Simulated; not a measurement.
# ZrCu: single-point calculation

The run: single-point calculation of ZrCu (Pm-3m, 2 atoms in the cell). Method and program: DFT r2SCAN, scalar-relativistic, plane waves, PAW, no spin polarisation.

The structure derives from a Materials Project entry. It belongs to a series of runs on one base structure; here: strain -0.050 along x and y, -0.050 along z, atoms carried along. Figures and captions count atoms from 1; the log counts them from 0 in places.

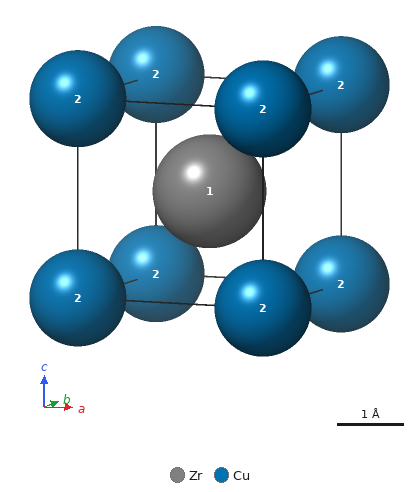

The input geometry (spheres-only view of the cell of the calculation, seen slightly off an axis; atoms are numbered from 1 in the order of the input).

### Key numbers

| quantity | value |
| --- | --- |
| outcome | converged |
| space group (tolerance 0.01 Å) | Pm-3m (221) |
| electrons treated | 31 |
| free energy | −10826.1067 eV |
| Fermi energy | 18.268 eV |
| gap on the k-point mesh | none (metallic) |
| pressure | 26.95 GPa |
| largest force (length of the vector) | under 0.001 eV/Å |
| hardware | 1 thread of an Arm (aarch64) CPU, shared host |
| wall time | 8.2 s |
| peak memory | 0.49 GiB |

### Remarks

The cell is under a pressure of 27 GPa at this level, so it is not at its equilibrium volume.

### The input
```yaml
crystal:
  lattice:
    - [3.0900310375, 0.0, 0.0]
    - [0.0, 3.0900310375, 0.0]
    - [0.0, 0.0, 3.0900310375]
  atoms:
    - { symbol: Zr, position: [0.5, 0.5, 0.5] }
    - { symbol: Cu, position: [0.0, 0.0, 0.0] }
basis:
  ecutwfc: 500
kpoints:
  mp_grid: { grid: [14, 14, 14] }
hamiltonian:
  xc: r2scan
scf:
  occupations: { method: gaussian, width: 0.15 }
output:
  forces: true
  stress: true
  eigenvalues: true
```

Command:
```bash
dft run input.yaml --threads 1 --pin off --max-ram 1228MiB --backend cpu --events-out ev --progress --plain --runs-dir out
```

### Log
```
Engine: dft, aarch64-unknown-linux-gnu
Pseudopotentials: kind: paw
Pseudopotential: Zr, paw, valence charge 12, recommended cutoff 500 eV (meta_gga), Zr.paw
Pseudopotential: Cu, paw, valence charge 19, recommended cutoff 500 eV (meta_gga), Cu.paw
Functional definition: r2SCAN
  parameter k0 = 0.174
  parameter k1 = 0.065
  parameter a1 = 4.9479
  exchange = r2scan_x(k0 = k0, k1 = k1, a1 = a1)
  correlation = r2scan_c
Crystal: 2 atoms, lattice volume = 29.505 Å³
Basis set: ecut = 500 eV, 739 PW (Γ), exchange–correlation on 96×96×96 points (64 copies of the dense FFT grid, shifted against one another)
Bands: 20, of which v1, the nominal top of the filled ones, is band 16 counted from 1 (15 counted from 0)
Symmetry: 48 space group operations
Space group: Pm-3m (ITA 221), of the structure as read, at distance tolerance 3.1e-5 Å
k-points: 120 of 2744
Non-local potential: Zr, projectors of the file, l = 0: 3, l = 1: 2, l = 2: 2, l = 3: 2
Non-local potential: Cu, projectors of the file, l = 0: 3, l = 1: 2, l = 2: 3, l = 3: 1
PAW form: soft (Blöchl's): semilocal exchange-correlation on the pseudo side does not see the compensation charge
PAW frozen core: Zr, regenerated for the run's functional (the file was generated under x = pbe(κ = 0.804, μ = 0.2195149727645171), c = pbe(β = 0.06672455060314922))
PAW frozen core: Cu, regenerated for the run's functional (the file was generated under x = pbe(κ = 0.804, μ = 0.2195149727645171), c = pbe(β = 0.06672455060314922))
PAW one-centre angular grid: Zr, 590 points (default); XC on 160 Gauss nodes
PAW one-centre angular grid: Cu, 590 points (default); XC on 160 Gauss nodes
Initial density: superposition of atomic densities (neutral atoms: chi_scale 0, normalization atom), corrected by the library's trained network
Initial wavefunctions: pseudopotential atomic-orbital guess
Functional: x = r2scan, c = r2scan; τ floored in thin density (d = 2e-4 eV/Å³)
SCF iter   1: F=—  HF=-10826.102018 eV  |F-HF|=—  |Δ(HF+E_count)|=         —  Δρ=3.83e-2  dr2=3.19e-1  dr2_τ=1.19e-2  ethr=1.77e-3  ⟨swp⟩=4.1  Hψ=9203  notcnv=0
preconditioner: auto → none  [metal: Δε(μ)=0.056 eV  Ē_g=14.216 eV  σ=0.150 eV  W_gap=0.20  n_scr=6 (ndim 8)  ℏωp=31.3 eV  f_vac=0.000  D(μ)=2.15/eV (n_scr^D=26)  sad-step TF]
SCF iter   2: F=—  HF=-10826.144462 eV  |F-HF|=—  |Δ(HF+E_count)|=   4.24e-2  Δρ=2.74e-2  dr2=1.08e-1  dr2_τ=3.71e-3  ethr=1.03e-3  ⟨swp⟩=2.0  Hψ=4710  notcnv=0  defer=7
SCF iter   3: F=—  HF=-10826.107200 eV  |F-HF|=—  |Δ(HF+E_count)|=   3.73e-2  Δρ=3.82e-3  dr2=4.14e-3  dr2_τ=2.21e-4  ethr=3.50e-4  ⟨swp⟩=2.0  Hψ=3727  notcnv=0  defer=7
SCF iter   4: F=—  HF=-10826.106600 eV  |F-HF|=—  |Δ(HF+E_count)|=   6.00e-4  Δρ=1.78e-3  dr2=4.98e-4  dr2_τ=2.08e-5  ethr=1.33e-5  ⟨swp⟩=2.0  Hψ=3847  notcnv=0  defer=5
SCF iter   5: F=—  HF=-10826.106702 eV  |F-HF|=—  |Δ(HF+E_count)|=   1.02e-4  Δρ=8.48e-4  dr2=1.13e-4  dr2_τ=4.99e-6  ethr=1.61e-6  ⟨swp⟩=2.0  Hψ=2919  notcnv=0  defer=5
SCF iter   6: F=—  HF=-10826.106732 eV  |F-HF|=—  |Δ(HF+E_count)|=   3.04e-5  Δρ=1.39e-4  dr2=4.08e-6  dr2_τ=2.14e-7  ethr=3.66e-7  ⟨swp⟩=2.0  Hψ=3144  notcnv=0  defer=5
SCF iter   7: F=—  HF=-10826.106735 eV  |F-HF|=—  |Δ(HF+E_count)|=   3.25e-6  Δρ=6.77e-5  dr2=1.07e-6  dr2_τ=8.86e-9  ethr=1.31e-8  ⟨swp⟩=2.0  Hψ=3673  notcnv=0  defer=5
SCF iter   8: F=-10826.106735 eV  HF=-10826.106735 eV  |F-HF|=1.79e-8  |Δ(HF+E_count)|=   7.47e-8  Δρ=1.31e-5  dr2=3.27e-8  dr2_τ=8.90e-10  ethr=3.23e-10  ⟨swp⟩=3.1  Hψ=8594  notcnv=0
SCF 1 converged in 8 iterations: F = -10826.106735 eV  dr2 = 3.27e-8
  greatest PAW one-centre occupation: 1.000 electrons in one spin orbital (limit 2), on the Cu atom at site 1 (counted from 0), in its partial waves of l = 0
```

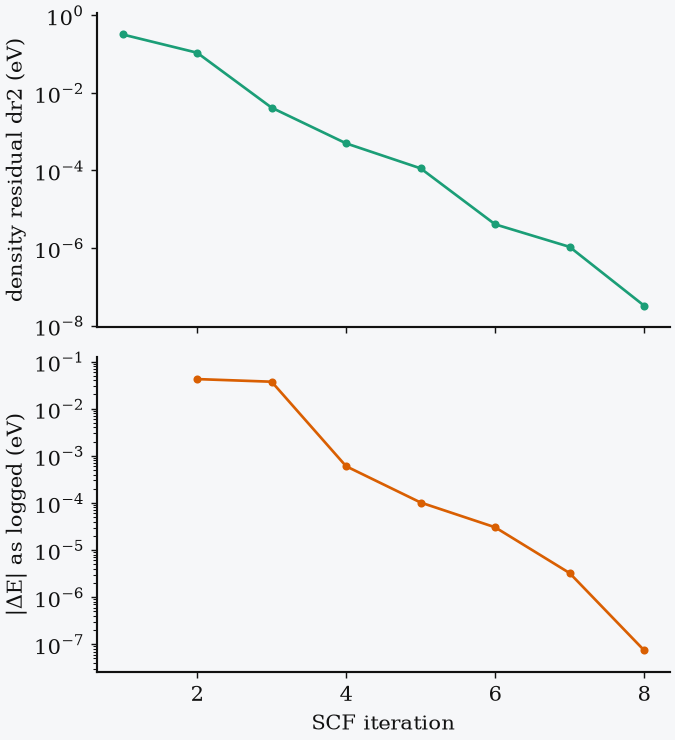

Convergence of the self-consistent field: density residual dr2 and size of the energy change against the SCF iteration. The residual falls at every step.

```
SCF converged after 8 iterations
Free energy (F): -10826.106735 eV
Harris-Foulkes:  -10826.106735 eV  (|F-HF|=1.79e-8)
Internal energy: -10826.080628 eV  (E = F + TS)
E sigma→0 (E₀):  -10826.093682 eV
Entropy (-TS):   -0.026107 eV (-13.053 meV/atom)
Fermi energy:    18.268206 eV
--- Per-component energies (eV) ---
  E_band       = -424.364188
  E_kinetic    = 639.877375
  E_local      = -5062.448359  (includes V_loc(G=0)·N_el)
  E_nonlocal   = 469.001175
  E_hartree    = 2205.296993
  E_xc         = -243.009517
  E_vxc        = -341.598260  (∫ρ·V_xc dr)
  E_paw        = -4643.756251  (= ΣΔE_a)
  E_vpaw       = -561.935726  (= ΣTr[D̂ρ^β])
  E_aug_tail   = 0.000162  (compensation charges beyond the density's cutoff)
  E_vtau       = 22.161180  (kinetic-family band-sum trace: ∫τ·v_τ [+ j·A + Jᵃ·Aᵃ] dr)
  E_ewald      = -4190.576356
  E_core_change = -0.465850  (= ΣΔE_core)
  E_smearing   = -0.026107  (= −TS)
  E_closure    = -0.000000  (closes the sum)
  Σ components = -10826.106735   (vs F -10826.106735, Δ=0.00e0)
--- Forces (eV/Å), atoms counted from 1 ---
  atom   1  Zr     0.00000000    -0.00000000     0.00000000
  atom   2  Cu    -0.00000000    -0.00000000    -0.00000000
  max |Σ_I F_I| component: 3.88e-30 eV/Å
--- Stress (GPa, compression-positive) ---
       26.950217       0.000000       0.000000
        0.000000      26.950217       0.000000
        0.000000       0.000000      26.950217
  P = ⅓ Tr σ = 26.9502 GPa (269.502 kbar)
--- Band table (eV; the first three rows and the last of 120) ---
  k-point 0: bands = ["-98.9891", "-54.7949", "-54.7949", "-54.7949", "-31.9149", "-8.9553", "-8.9553", "-8.9553", "10.0223", "13.0784", "13.0784", "14.6662", "14.6662", "14.6662", "18.1629", "18.1629", "23.3034", "23.3034", "23.3034", "26.3613"]
  k-point 1: bands = ["-98.9891", "-54.7952", "-54.7949", "-54.7949", "-31.9107", "-9.0003", "-8.9519", "-8.9519", "10.1401", "13.1152", "13.1350", "14.6624", "14.6624", "14.6744", "18.1333", "18.1956", "22.8890", "22.8890", "23.2945", "26.0134"]
  k-point 2: bands = ["-98.9891", "-54.7961", "-54.7949", "-54.7949", "-31.8988", "-9.1245", "-8.9421", "-8.9421", "10.4820", "13.2217", "13.2909", "14.6525", "14.6525", "14.6976", "18.0464", "18.2584", "22.0671", "22.0671", "23.2695", "25.2363"]
  k-point 119: bands = ["-98.9884", "-54.7998", "-54.7998", "-54.7998", "-31.6713", "-9.5536", "-9.5536", "-9.5536", "14.3435", "14.3435", "14.3435", "15.0638", "15.0638", "15.0638", "15.1974", "15.1974", "21.6231", "24.9991", "24.9991", "27.0975"]
```
